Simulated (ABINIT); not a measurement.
Ru: positron calculation (part 1 of 2)

The run: positron calculation of Ru (P6₃/mmc, 2 atoms in the cell). Method and program: Kohn-Sham DFT of a periodic cell, LDA, JTH PAW LDA v2.0, no spin polarisation (ABINIT 10.8.3).

The structure derives from an entry of the Crystallography Open Database.

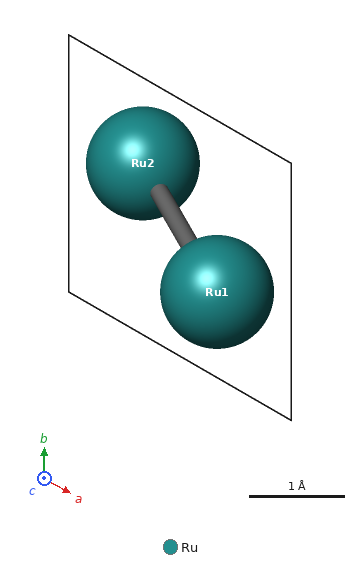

Figure 1. The input geometry (ball-and-stick view of the cell of the calculation, along the c axis; atoms are numbered from 1 in the order of the input). Near neighbours in the crystal (not all of them lie inside the picture): Ru has 12 Ru at 2.65 to 2.71 Å.

The input
```
# Datasets
ndtset 2

# Pseudopotentials
pp_dirpath "./"
pseudos "Ru.LDA_PW-JTH.xml"

# Structure
acell 3*1.0
rprim
     5.1132209480     0.0000000000     0.0000000000
    -2.5566104740     4.4281792362     0.0000000000
     0.0000000000     0.0000000000     8.0916182930
ntypat 1
znucl 44
natom 2
typat 1 1
xred
            2/3            1/3            3/4
            1/3            2/3            1/4

# Plane-wave basis
ecut 10.0
pawecutdg 20.0

# Exchange and correlation
ixc 7

# SCF cycle
nstep 80

# Output
iomode 3
prteig 0
prtebands 0
prtwf 0

# Dataset 1: electrons
kptopt1 1
ngkpt1 8 8 4
nshiftk1 1
shiftk1 0.0 0.0 0.0
nband1 20
occopt1 3
tsmear1 0.00734986
tolvrs1 1.0e-10
prtden1 1

# Dataset 2: positron in the electrons' density
positron2 1
ixcpositron2 3
getden2 1
kptopt2 0
nkpt2 1
kpt2 0.0 0.0 0.0
nband2 1
occopt2 2
occ2 1.0
posocc2 1.0
toldfe2 1.0e-9
optforces2 0
optstress2 0
prtden2 0
```

Hardware: 1 thread of Arm Neoverse V2, 24 GiB of memory available, shared host.

Launched with:
```bash
abinit run.abi > log 2>&1
```

What the program printed
```
.Version 10.8.3 of ABINIT
 DATASET    1 : space group P6_3/m m c (#194); Bravais hP (primitive hexag.)
================================================================================
 Values of the parameters that define the memory need for DATASET  1.
     intxc =       0    ionmov =       0      iscf =      17    lmnmax =      18
     lnmax =       6     mgfft =      24  mpssoang =       3    mqgrid =    3001
     natom =       2  nloc_mem =       2    nspden =       1   nspinor =       1
    nsppol =       1      nsym =      24    n1xccc =       1    ntypat =       1
    occopt =       3   xclevel =       1
       mpw =         288          nfft =        6144          nkpt =          30
 PAW method is used; the additional fine FFT grid is defined by:
   mgfftf=        36    nfftf =     20736
================================================================================
================================================================================

 DATASET    2 : space group P6_3/m m c (#194); Bravais hP (primitive hexag.)
================================================================================
 Values of the parameters that define the memory need for DATASET  2.
     intxc =       0    ionmov =       0      iscf =      17    lmnmax =      18
     lnmax =       6     mgfft =      24  mpssoang =       3    mqgrid =    3001
     natom =       2  nloc_mem =       2    nspden =       1   nspinor =       1
    nsppol =       1      nsym =      24    n1xccc =       1    ntypat =       1
    occopt =       2   xclevel =       1
       mpw =         144          nfft =        6144          nkpt =           1
 PAW method is used; the additional fine FFT grid is defined by:
   mgfftf=        36    nfftf =     20736
================================================================================
================================================================================

--------------------------------------------------------------------------------
------------- Echo of variables that govern the present computation ------------
--------------------------------------------------------------------------------
 -outvars: echo values of preprocessed input variables --------
            acell      1.0000000000E+00  1.0000000000E+00  1.0000000000E+00 Bohr
              amu      1.01070000E+02
             ecut      1.00000000E+01 Hartree
           getden1          0
           getden2          1
              ixc           7
      ixcpositron1          1
      ixcpositron2          3
           jdtset        1    2
           kptopt1          1
           kptopt2          0
         kptrlatt        8    0    0      0    8    0      0    0    4
          kptrlen1     3.23664732E+01
          kptrlen2     3.00000000E+01
            natom           2
            nband1         20
            nband2          1
           ndtset           2
            ngfft          16      16      24
          ngfftdg          24      24      36
             nkpt1         30
             nkpt2          1
            nstep          80
             nsym          24
           ntypat           1
           occopt1          3
           occopt2          2
        optforces1          2
        optforces2          0
        optstress1          1
        optstress2          0
        pawecutdg      2.00000000E+01 Hartree
         positron1          0
         positron2          1
           prtden1          1
           prtden2          0
        prtebands           0
           prteig           0
            prtwf           0
            rprim      5.1132209480E+00  0.0000000000E+00  0.0000000000E+00
                      -2.5566104740E+00  4.4281792362E+00  0.0000000000E+00
                       0.0000000000E+00  0.0000000000E+00  8.0916182930E+00
           shiftk1     0.00000000E+00  0.00000000E+00  0.00000000E+00
           shiftk2     5.00000000E-01  5.00000000E-01  5.00000000E-01
          spgroup         194
           toldfe1     0.00000000E+00 Hartree
           toldfe2     1.00000000E-09 Hartree
           tolvrs1     1.00000000E-10
           tolvrs2     0.00000000E+00
           tsmear1     7.34986000E-03 Hartree
           tsmear2     1.00000000E-02 Hartree
            typat      1  1
           useylm           1
           xangst      1.3528999991E+00  7.8109717867E-01  3.2114249978E+00
                      -5.0067357633E-17  1.5621943573E+00  1.0704749993E+00
            xcart      2.5566104740E+00  1.4760597454E+00  6.0687137198E+00
                      -9.4613593774E-17  2.9521194908E+00  2.0229045733E+00
             xred      6.6666666667E-01  3.3333333333E-01  7.5000000000E-01
                       3.3333333333E-01  6.6666666667E-01  2.5000000000E-01
            znucl       44.00000

================================================================================

 chkinp: Checking input parameters for consistency, jdtset=   1.

 chkinp: Checking input parameters for consistency, jdtset=   2.

================================================================================
== DATASET  1 ==================================================================

--- !DatasetInfo
iteration_state: {dtset: 1, }
dimensions: {natom: 2, nkpt: 30, mband: 20, nsppol: 1, nspinor: 1, nspden: 1, mpw: 288, }
cutoff_energies: {ecut:  10.0, pawecutdg:  20.0, }
electrons: {nelect:   3.20000000E+01, charge:   0.00000000E+00, occopt:   3.00000000E+00, tsmear:   7.34986000E-03, }
meta: {optdriver: 0, ionmov: 0, optcell: 0, iscf: 17, paral_kgb: 0, }
...

 Exchange-correlation functional for the present dataset will be:
  LDA: Perdew-Wang 92 LSD fit to Ceperley-Alder data - ixc=7
  J.P.Perdew and Y.Wang, PRB 45, 13244 (1992)

 Real(R)+Recip(G) space primitive vectors, cartesian coordinates (Bohr,Bohr^-1):
 R(1)=  5.1132209  0.0000000  0.0000000  G(1)=  0.1955714  0.1129132  0.0000000
 R(2)= -2.5566105  4.4281792  0.0000000  G(2)=  0.0000000  0.2258265  0.0000000
 R(3)=  0.0000000  0.0000000  8.0916183  G(3)=  0.0000000  0.0000000  0.1235847
 Unit cell volume ucvol=  1.8321252E+02 bohr^3
 Angles (23,13,12)=  9.00000000E+01  9.00000000E+01  1.20000000E+02 degrees

 Coarse grid specifications (used for wave-functions):

 getcut: wavevector=  0.0000  0.0000  0.0000  ngfft=  16  16  24
         ecut(hartree)=     10.000   => boxcut(ratio)=   2.08358

 Fine grid specifications (used for densities):

 getcut: wavevector=  0.0000  0.0000  0.0000  ngfft=  24  24  36
         ecut(hartree)=     20.000   => boxcut(ratio)=   2.20997

 getcut : COMMENT -
  Note that boxcut > 2.2 ; recall that boxcut=Gcut(box)/Gcut(sphere) = 2
  is sufficient for exact treatment of convolution.
  Such a large boxcut is a waste : you could raise ecut
  e.g. ecut=   24.419906 Hartrees makes boxcut=2

--- Pseudopotential description ------------------------------------------------
- pspini: atom type   1  psp file is ./Ru.LDA_PW-JTH.xml
 Pseudopotential format is: paw10
 basis_size (lnmax)=  6 (lmn_size= 18), orbitals=   0   0   1   1   2   2
 Spheres core radius: rc_sph= 2.21046734
 Shapefunction is SIN type: shapef(r)=[sin(pi*r/rshp)/(pi*r/rshp)]**2
 Radius for shape functions =  2.00219127
 Compensation charge density is not taken into account in XC energy/potential

   2.01420814E+03                                ecore*ucvol(ha*bohr**3)
--------------------------------------------------------------------------------

================================================================================

--- !BeginCycle
iteration_state: {dtset: 1, }
solver: {iscf: 17, nstep: 80, nline: 4, wfoptalg: 10, }
tolerances: {tolvrs: 1.00E-10, }
...

     iter   Etot(hartree)      deltaE(h)  residm     nres2
 ETOT  1  -190.24063305281    -1.902E+02 1.170E+01 4.144E+00
 ETOT  2  -191.86216272090    -1.622E+00 2.511E-01 6.970E-01
 ETOT  3  -191.85997274294     2.190E-03 8.082E-03 3.616E-01
 ETOT  4  -191.85768877858     2.284E-03 1.227E-03 1.897E-03
 ETOT  5  -191.85780867100    -1.199E-04 3.278E-04 7.348E-04
 ETOT  6  -191.85780285903     5.812E-06 5.790E-05 1.954E-05
 ETOT  7  -191.85780324086    -3.818E-07 6.809E-05 5.872E-07
 ETOT  8  -191.85780325348    -1.262E-08 1.827E-05 2.477E-07
 ETOT  9  -191.85780325125     2.237E-09 2.783E-05 2.639E-09
 ETOT 10  -191.85780325131    -6.762E-11 7.465E-06 9.749E-11

 At SCF step   10       nres2   =  9.75E-11 < tolvrs=  1.00E-10 =>converged.

 Cartesian components of stress tensor (hartree/bohr^3)
  sigma(1 1)=  1.10477752E-03  sigma(3 2)=  0.00000000E+00
  sigma(2 2)=  1.10477752E-03  sigma(3 1)=  0.00000000E+00
  sigma(3 3)=  1.09336425E-03  sigma(2 1)=  0.00000000E+00

--- !ResultsGS
iteration_state: {dtset: 1, }
comment   : Summary of ground state results
lattice_vectors:
- [  5.1132209,   0.0000000,   0.0000000, ]
- [ -2.5566105,   4.4281792,   0.0000000, ]
- [  0.0000000,   0.0000000,   8.0916183, ]
lattice_lengths: [   5.11322,    5.11322,    8.09162, ]
lattice_angles: [ 90.000,  90.000, 120.000, ] # degrees, (23, 13, 12)
lattice_volume:   1.8321252E+02
convergence: {deltae: -6.762E-11, res2:  9.749E-11, residm:  7.465E-06, diffor: null, }
etotal    :  -1.91857803E+02
entropy   :   0.00000000E+00
fermie    :   5.27593568E-01
cartesian_stress_tensor: # hartree/bohr^3
- [  1.10477752E-03,   0.00000000E+00,   0.00000000E+00, ]
- [  0.00000000E+00,   1.10477752E-03,   0.00000000E+00, ]
- [  0.00000000E+00,   0.00000000E+00,   1.09336425E-03, ]
pressure_GPa:  -3.2392E+01
xred      :
- [  6.6667E-01,   3.3333E-01,   7.5000E-01, Ru]
- [  3.3333E-01,   6.6667E-01,   2.5000E-01, Ru]
cartesian_forces: # hartree/bohr
- [ -3.15962707E-28,  -1.82421154E-28,  -0.00000000E+00, ]
- [  3.15962707E-28,   1.82421154E-28,  -0.00000000E+00, ]
force_length_stats: {min:   3.64842308E-28, max:   3.64842308E-28, mean:   3.64842308E-28, }
...

 Integrated electronic density in atomic spheres:
 ------------------------------------------------
 Atom  Sphere_radius  Integrated_density
    1        2.21047         13.71281541
    2        2.21047         13.71281541

================================================================================

 ----iterations are completed or convergence reached----

 Mean square residual over all n,k,spin=   13.185E-09; max=  74.648E-07
 reduced coordinates (array xred) for    2 atoms
       0.666666666667      0.333333333333      0.750000000000
       0.333333333333      0.666666666667      0.250000000000
 rms dE/dt=  9.8322E-28; max dE/dt=  1.0771E-27; dE/dt below (all hartree)
    1       0.000000000000      0.000000000000      0.000000000000
    2      -0.000000000000      0.000000000000      0.000000000000

 cartesian coordinates (angstrom) at end:
    1      1.35289999907889     0.78109717866706     3.21142499780741
    2     -0.00000000000000     1.56219435733412     1.07047499926914

 cartesian forces (hartree/bohr) at end:
    1     -0.00000000000000    -0.00000000000000    -0.00000000000000
    2      0.00000000000000     0.00000000000000    -0.00000000000000
 frms,max,avg= 2.1064180E-28 3.1596271E-28   0.000E+00  0.000E+00  0.000E+00 h/b

 cartesian forces (eV/Angstrom) at end:
    1     -0.00000000000000    -0.00000000000000    -0.00000000000000
    2      0.00000000000000     0.00000000000000    -0.00000000000000
 frms,max,avg= 1.0831637E-26 1.6247456E-26   0.000E+00  0.000E+00  0.000E+00 e/A
 length scales=  1.000000000000  1.000000000000  1.000000000000 bohr
              =  0.529177210544  0.529177210544  0.529177210544 angstroms
 Fermi (or HOMO) energy (hartree) =   0.52759   Average Vxc (hartree)=  -0.49227
 Eigenvalues (hartree) for nkpt=  30  k points:
 kpt#   1, nband= 20, wtk=  0.00391, kpt=  0.0000  0.0000  0.0000 (reduced coord)
  -2.15624   -2.14864   -1.07408   -1.03910   -1.03910   -1.03271   -1.03271   -1.03162
   0.22963    0.29687    0.43022    0.43022    0.43684    0.45612    0.45612    0.47493
   0.47493    0.57035    0.57035    0.57737
      occupation numbers for kpt#   1
   2.00000    2.00000    2.00000    2.00000    2.00000    2.00000    2.00000    2.00000
   2.00000    2.00000    2.00000    2.00000    1.99999    1.99988    1.99988    1.99846
   1.99846    0.00593    0.00593    0.00229
 prteigrs : prtvol=0 or 1, do not print more k-points.

--- !EnergyTerms
iteration_state     : {dtset: 1, }
comment             : Components of total free energy in Hartree
kinetic             :  2.31235234252153E+01
hartree             :  2.73841417326218E+01
xc                  : -7.80670374189528E+00
Ewald energy        : -1.63992206442879E+02
psp_core            :  1.09938348199898E+01
local_psp           : -9.40957938072062E+01
PAW spherical_terms :  1.25432125542275E+01
internal            : -1.91849991459926E+02
'-kT*entropy'       : -7.82071080462813E-03
total_energy        : -1.91857812170731E+02
total_energy_eV     : -5.22071703128663E+03
...
```
